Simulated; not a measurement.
# Single-point calculation of Cu

System: Cu (8 atoms in the cell).
Method: DFT, PBE, plane waves, PAW, Ueff = 5 eV on Cu d, no spin polarisation.

The structure derives from an entry of the Crystallography Open Database. Figures and captions count atoms from 1; the log counts them from 0 in places.

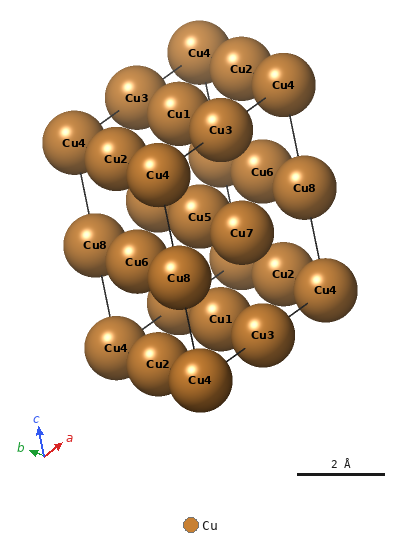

*The structure (spheres-only view of the cell of the calculation, seen slightly off an axis; atoms are numbered from 1 in the order of the input). An atom can appear more than once, as a periodic image.*

### Input
```yaml
crystal:
  lattice:
    - [0.0, 3.6297482564, -3.6297482564]
    - [-3.6297482564, 0.0, -3.6297482564]
    - [-3.6297482564, 3.6297482564, 0.0]
  atoms:
    - { symbol: Cu, position: [0.5, 0.5, 0.0] }
    - { symbol: Cu, position: [0.0, 0.5, 0.0] }
    - { symbol: Cu, position: [0.5, 0.0, 0.0] }
    - { symbol: Cu, position: [0.0, 0.0, 0.0] }
    - { symbol: Cu, position: [0.5, 0.5, 0.5] }
    - { symbol: Cu, position: [0.0, 0.5, 0.5] }
    - { symbol: Cu, position: [0.5, 0.0, 0.5] }
    - { symbol: Cu, position: [0.0, 0.0, 0.5] }
basis:
  ecutwfc: 420
kpoints:
  mp_grid: { grid: [14, 14, 14] }
hamiltonian:
  xc: pbe
  hubbard: { sites: [{ species: Cu, l: d, u_eff: 5.0 }], double_counting: amf }
scf:
  occupations: { method: gaussian, width: 0.15 }
  algorithm: density_mixing
  mixing: { algorithm: broyden, beta: 0.7 }
output:
  forces: true
  eigenvalues: true
  stress: true
```

Machine: 2 threads of Arm Neoverse V2, 24 GiB of memory available, shared host.

Run as:
```bash
dft run input.yaml --threads 2 --pin off --max-ram 5120MiB --backend cpu --events-out ev --progress --plain --runs-dir out
```

### What the program printed
```
Cu: projections on atomic orbitals take those of the free atom [Ne] 3s2 3p6 3d10 4s1, of charge +0.00 (hamiltonian.pseudopotentials.projection_atoms); the dataset's partial waves leave at most 2.0e-6 of an orbital's norm unspanned inside its sphere
Engine: dft, aarch64-unknown-linux-gnu
Pseudopotentials: kind: paw
Pseudopotential: Cu, paw, valence charge 19, recommended cutoff 420 eV (normal), Cu.paw
Functional definition: PBE
  parameter kappa = 0.804
  parameter beta = 0.06672455060314922
  exchange = pbe_x(kappa = kappa, mu = beta*pi^2/3)
  correlation = pbe_c(beta = beta)
Crystal: 8 atoms, lattice volume = 95.644 Å³
Basis set: ecut = 420 eV, 1893 PW (Γ), exchange–correlation on 72×72×72 points (8 copies of the dense FFT grid, shifted against one another)
Bands: 92, of which v1, the nominal top of the filled ones, is band 76 counted from 1 (75 counted from 0)
Symmetry: 384 space group operations
Space group: Fm-3m (ITA 225), of the structure as read, at distance tolerance 4.6e-5 Å
k-points: 104 of 2744
Non-local potential: Cu, projectors of the file, l = 0: 3, l = 1: 2, l = 2: 3, l = 3: 1
PAW form: soft (Blöchl's): semilocal exchange-correlation on the pseudo side does not see the compensation charge
PAW one-centre angular grid: Cu, 590 points (default); XC on 64 Gauss nodes
Initial density: superposition of atomic densities (chi_scale 0.1, normalization cell)
Initial wavefunctions: pseudopotential atomic-orbital guess
Functional: x = pbe(κ = 0.804, μ = 0.2195149727645171), c = pbe(β = 0.06672455060314922)
SCF iter   1: F=—  HF=-53008.677173 eV  |F-HF|=—  |Δ(HF+E_count)|=         —  Δρ=2.59e-1  dr2=3.96e1  ethr=3.10e-3  ⟨swp⟩=4.6  Hψ=28539  notcnv=0  defer=127
preconditioner: auto → Kerker (q_TF=auto, 2.947 Å⁻¹)  [metal: Δε(μ)=0.011 eV  Ē_g=9.317 eV  σ=0.150 eV  W_gap=0.04  n_scr=50 (ndim 8)  ℏωp=35.6 eV  f_vac=0.000  D(μ)=3.60/eV (n_scr^D=26)]
SCF iter   2: F=—  HF=-53011.869004 eV  |F-HF|=—  |Δ(HF+E_count)|=    3.19e0  Δρ=2.23e-1  dr2=2.01e1  ethr=3.10e-3  ⟨swp⟩=3.0  Hψ=24724  notcnv=0  defer=863  κ⁻¹=1.0e0(r=1)
SCF iter   3: F=—  HF=-53003.486112 eV  |F-HF|=—  |Δ(HF+E_count)|=    8.38e0  Δρ=1.21e-1  dr2=8.62e0  ethr=3.10e-3  ⟨swp⟩=3.2  Hψ=24113  notcnv=0  defer=933  κ⁻¹=8.7e-4(r=2)
SCF iter   4: F=—  HF=-53002.062787 eV  |F-HF|=—  |Δ(HF+E_count)|=    1.42e0  Δρ=8.39e-2  dr2=3.49e0  ethr=3.10e-3  ⟨swp⟩=2.8  Hψ=17661  notcnv=0  defer=891  κ⁻¹=1.3e-4(r=3)
SCF iter   5: F=—  HF=-53001.514231 eV  |F-HF|=—  |Δ(HF+E_count)|=   5.49e-1  Δρ=2.88e-2  dr2=4.22e-1  ethr=2.29e-3  ⟨swp⟩=2.0  Hψ=11699  notcnv=0  defer=928  κ⁻¹=1.8e-6(r=4)
SCF iter   6: F=—  HF=-53001.462901 eV  |F-HF|=—  |Δ(HF+E_count)|=   5.13e-2  Δρ=2.05e-2  dr2=2.14e-1  ethr=2.78e-4  ⟨swp⟩=3.0  Hψ=17299  notcnv=0  defer=928  κ⁻¹=7.6e-8(r=5)
SCF iter   7: F=—  HF=-53001.419769 eV  |F-HF|=—  |Δ(HF+E_count)|=   4.31e-2  Δρ=5.05e-3  dr2=1.29e-2  ethr=1.41e-4  ⟨swp⟩=2.4  Hψ=14316  notcnv=0  defer=909  κ⁻¹=6.1e-9(r=6)
SCF iter   8: F=—  HF=-53001.416461 eV  |F-HF|=—  |Δ(HF+E_count)|=   3.31e-3  Δρ=7.33e-4  dr2=2.89e-4  ethr=8.48e-6  ⟨swp⟩=2.1  Hψ=12409  notcnv=0  defer=909  κ⁻¹=5.0e-10(r=7)
SCF iter   9: F=—  HF=-53001.416502 eV  |F-HF|=—  |Δ(HF+E_count)|=   4.05e-5  Δρ=1.88e-4  dr2=1.63e-5  ethr=1.90e-7  ⟨swp⟩=2.0  Hψ=13193  notcnv=0  defer=909  κ⁻¹=9.9e-11(r=8)
SCF iter  10: F=—  HF=-53001.416505 eV  |F-HF|=—  |Δ(HF+E_count)|=   3.36e-6  Δρ=1.14e-4  dr2=6.57e-6  ethr=1.07e-8  ⟨swp⟩=2.3  Hψ=10731  notcnv=0  defer=909  κ⁻¹=9.3e-12(r=8)
SCF iter  11: F=-53001.416503 eV  HF=-53001.416503 eV  |F-HF|=3.06e-8  |Δ(HF+E_count)|=   1.62e-6  Δρ=6.78e-6  dr2=2.13e-8  ethr=6.58e-11  ⟨swp⟩=8.1  Hψ=49245  notcnv=0
SCF 1 converged in 11 iterations: F = -53001.416503 eV  dr2 = 2.13e-8
  greatest PAW one-centre occupation: 1.000 electrons in one spin orbital (limit 2), on the Cu atom at site 7 (counted from 0), in its partial waves of l = 0
```

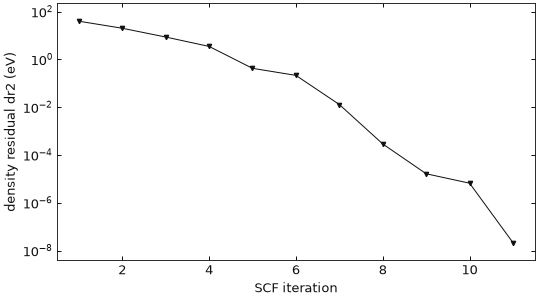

*Convergence of the self-consistent field: density residual dr2 against the SCF iteration.*

The residual falls at every step.

```
SCF converged after 11 iterations
Stability not checked: this state was not tested for a lower state beside it, because the mixer in use, unlike msr1, does not test its closes by its own steps (another_mixer; see scf.mixing.algorithm and scf.lower_state_search)
Free energy (F): -53001.416503 eV
Harris-Foulkes:  -53001.416503 eV  (|F-HF|=3.06e-8)
Internal energy: -53001.392985 eV  (E = F + TS)
E sigma→0 (E₀):  -53001.404744 eV
Entropy (-TS):   -0.023518 eV (-2.940 meV/atom)
Fermi energy:    16.529001 eV
--- Per-component energies (eV) ---
  E_band       = -2909.776351
  E_kinetic    = 2398.328137
  E_local      = -32581.908845  (includes V_loc(G=0)·N_el)
  E_nonlocal   = 3118.901055
  E_hartree    = 14347.111626
  E_xc         = -715.889827
  E_vxc        = -923.800772  (∫ρ·V_xc dr)
  E_hubbard    = -0.005850  (on-site DFT+U / exact-exchange correction)
  E_vhub       = -0.011699  (the Hubbard potential's part of the band-sum identity)
  E_paw        = -13303.453875  (= ΣΔE_a)
  E_vpaw       = -3615.544641  (= ΣTr[D̂ρ^β])
  E_aug_tail   = 0.001952  (compensation charges beyond the density's cutoff)
  E_ewald      = -26264.477359
  E_smearing   = -0.023518  (= −TS)
  E_closure    = 0.000000  (closes the sum)
  Σ components = -53001.416503   (vs F -53001.416503, Δ=0.00e0)
DFT+U double counting: amf (around mean field; hamiltonian.hubbard.double_counting)
--- Forces (eV/Å), atoms counted from 1 ---
  atom   1  Cu    -0.00000000    -0.00000000    -0.00000000
  atom   2  Cu    -0.00000000    -0.00000000    -0.00000000
  atom   3  Cu    -0.00000000    -0.00000000    -0.00000000
  atom   4  Cu    -0.00000000    -0.00000000     0.00000000
  atom   5  Cu    -0.00000000    -0.00000000     0.00000000
  atom   6  Cu    -0.00000000    -0.00000000    -0.00000000
  atom   7  Cu    -0.00000000    -0.00000000     0.00000000
  atom   8  Cu    -0.00000000    -0.00000000     0.00000000
  max |Σ_I F_I| component: 1.10e-27 eV/Å
--- Stress (GPa, compression-positive) ---
       -0.031314       0.000000      -0.000000
       -0.000000      -0.031314       0.000000
       -0.000000      -0.000000      -0.031314
  P = ⅓ Tr σ = -0.0313 GPa (-0.313 kbar)
--- Band table (eV; the first three rows and the last of 104) ---
  k-point 0: bands = ["-96.0425", "-96.0295", "-96.0295", "-96.0295", "-96.0295", "-96.0253", "-96.0253", "-96.0253", "-53.4595", "-53.4595", "-53.4595", "-53.4595", "-53.4545", "-53.4545", "-53.4545", "-53.3965", "-53.3965", "-53.3965", "-53.3965", "-53.3965", "-53.3965", "-53.3726", "-53.3726", "-53.3726", "-53.3726", "-53.3726", "-53.3726", "-53.3726", "-53.3726", "-53.3572", "-53.3572", "-53.3572", "7.1891", "11.5034", "11.5034", "11.5034", "11.5034", "11.6644", "11.6644", "11.6644", "12.1783", "12.1783", "12.1783", "13.4951", "13.4951", "13.4951", "13.4951", "13.4951", "13.4951", "13.4951", "13.4951", "13.5613", "13.5613", "13.5613", "14.3236", "14.3236", "14.8707", "14.8707", "14.8707", "14.9220", "14.9220", "14.9220", "14.9220", "14.9220", "14.9220", "14.9220", "14.9220", "15.0859", "15.0859", "15.0859", "15.0859", "15.0859", "15.0859", "15.4917", "15.4917", "15.4917", "15.4917", "17.9629", "17.9629", "17.9629", "20.2004", "20.2004", "20.2004", "20.2004", "23.5239", "23.5239", "23.5239", "29.4329", "29.4329", "29.4329", "29.4329", "29.4329"]
  k-point 1: bands = ["-96.0423", "-96.0296", "-96.0294", "-96.0294", "-96.0294", "-96.0254", "-96.0254", "-96.0254", "-53.4590", "-53.4590", "-53.4590", "-53.4582", "-53.4539", "-53.4539", "-53.4539", "-53.3969", "-53.3969", "-53.3969", "-53.3962", "-53.3962", "-53.3962", "-53.3734", "-53.3734", "-53.3734", "-53.3729", "-53.3729", "-53.3729", "-53.3724", "-53.3724", "-53.3585", "-53.3574", "-53.3574", "7.2353", "11.4747", "11.5257", "11.5257", "11.5257", "11.6788", "11.6788", "11.6788", "12.1910", "12.1910", "12.1910", "13.4785", "13.4785", "13.4785", "13.5014", "13.5014", "13.5107", "13.5107", "13.5107", "13.5513", "13.5702", "13.5702", "14.3200", "14.3200", "14.7052", "14.7052", "14.7052", "14.8577", "14.8577", "14.8577", "14.9076", "14.9076", "14.9230", "14.9230", "14.9230", "15.0246", "15.0246", "15.0246", "15.0760", "15.0760", "15.0760", "15.2597", "15.7181", "15.7181", "15.7181", "17.9444", "17.9444", "17.9444", "20.2521", "20.2521", "20.2521", "20.5497", "23.6701", "23.6701", "23.6701", "29.0683", "29.0683", "29.0683", "29.4994", "29.4994"]
  k-point 2: bands = ["-96.0418", "-96.0301", "-96.0292", "-96.0292", "-96.0292", "-96.0255", "-96.0255", "-96.0255", "-53.4574", "-53.4574", "-53.4574", "-53.4545", "-53.4520", "-53.4520", "-53.4520", "-53.3981", "-53.3981", "-53.3981", "-53.3953", "-53.3953", "-53.3953", "-53.3757", "-53.3757", "-53.3757", "-53.3738", "-53.3738", "-53.3738", "-53.3719", "-53.3719", "-53.3622", "-53.3579", "-53.3579", "7.3735", "11.3773", "11.5912", "11.5912", "11.5912", "11.7216", "11.7216", "11.7216", "12.2281", "12.2281", "12.2281", "13.4283", "13.4283", "13.4283", "13.5198", "13.5198", "13.5225", "13.5569", "13.5569", "13.5569", "13.5956", "13.5956", "14.3105", "14.3105", "14.3573", "14.3573", "14.3573", "14.7333", "14.8144", "14.8144", "14.8144", "14.8517", "14.8517", "14.8517", "14.8653", "14.8653", "14.9259", "14.9259", "14.9259", "15.0523", "15.0523", "15.0523", "16.0922", "16.0922", "16.0922", "17.8954", "17.8954", "17.8954", "20.4116", "20.4116", "20.4116", "21.4384", "24.0914", "24.0914", "24.0914", "28.2094", "28.2094", "28.2094", "29.6978", "29.6978"]
  k-point 103: bands = ["-96.0329", "-96.0329", "-96.0322", "-96.0322", "-96.0269", "-96.0269", "-96.0262", "-96.0262", "-53.4321", "-53.4321", "-53.4305", "-53.4305", "-53.4202", "-53.4202", "-53.4199", "-53.4199", "-53.4163", "-53.4163", "-53.4153", "-53.4153", "-53.3880", "-53.3880", "-53.3860", "-53.3860", "-53.3833", "-53.3833", "-53.3821", "-53.3821", "-53.3724", "-53.3724", "-53.3710", "-53.3710", "10.3748", "10.3748", "10.6931", "10.6931", "12.5714", "12.5714", "12.5860", "12.5860", "12.8276", "12.8276", "12.8613", "12.8613", "12.9090", "12.9090", "12.9483", "12.9483", "13.0711", "13.0711", "13.0792", "13.0792", "13.4741", "13.4741", "13.5695", "13.5695", "14.1732", "14.1732", "14.2111", "14.2111", "14.2220", "14.2220", "14.2338", "14.2338", "14.2530", "14.2530", "14.2582", "14.2582", "14.7346", "14.7346", "14.8678", "14.8678", "14.9159", "14.9159", "15.1569", "15.1569", "18.4009", "18.4009", "19.4660", "19.4660", "23.3605", "23.3605", "23.8870", "23.8870", "25.3685", "25.3685", "25.6937", "25.6937", "29.1188", "29.1188", "29.1410", "29.1410"]
Occupation matrices written to [file]
```

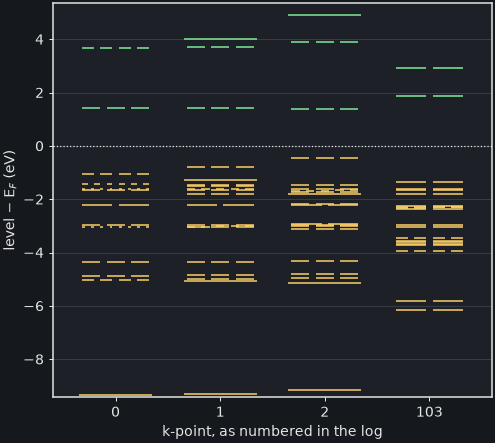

*Kohn–Sham levels near the Fermi level (dotted) at the few k-points that the log prints; levels within 0.02 eV of each other stand side by side.*

The system is metallic on the full mesh.

### Summary

```csv
quantity,value
outcome,converged
space group (tolerance 0.01 Å),Fm-3m (225)
electrons treated,152
free energy,−53001.4165 eV
Fermi energy,16.529 eV
gap on the k-point mesh,none (metallic)
pressure,−0.03 GPa
largest force (length of the vector),under 0.001 eV/Å
wall time,44 s (CPU time 87 s)
peak memory,1.3 GiB
```

Settings chosen away from the usual ones: scf.algorithm set to density_mixing; scf.mixing.algorithm set to broyden; scf.mixing.beta set to 0.7; hamiltonian.hubbard set to {"sites": [{"species": "Cu", "l": "d", "u_eff": 5.0}], "double_counting": "amf"}.
